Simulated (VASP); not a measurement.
# Electron bands of AlPt, by element

AlPt (space group Pm3̄m, No. 221), a = 3.092 Å. Computed with LDA and spin–orbit coupling in VASP (11 × 11 × 11 k-points). The size of the dots shows how much of each state lies on each element, as shares of the weight projected on atoms.

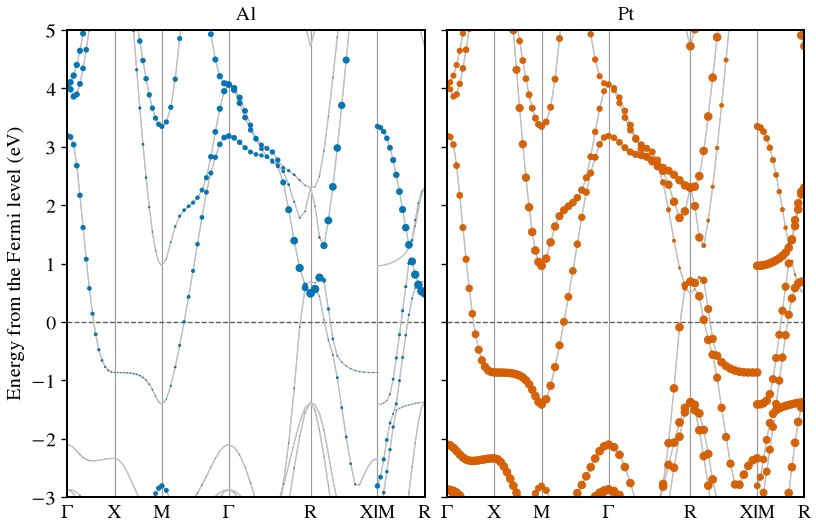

Within 0.3 eV of the Fermi level the states on these lines have 89 % of their weight on Pt and 11 % on Al.

Run time: 23 s on 2 MPI ranks of AMD EPYC 9R45 (Zen 5), shared host (VASP, SCF and bands, LDA, spin-orbit, AlPt, 2 atoms, k-mesh 11×11×11, cutoff 400 eV).
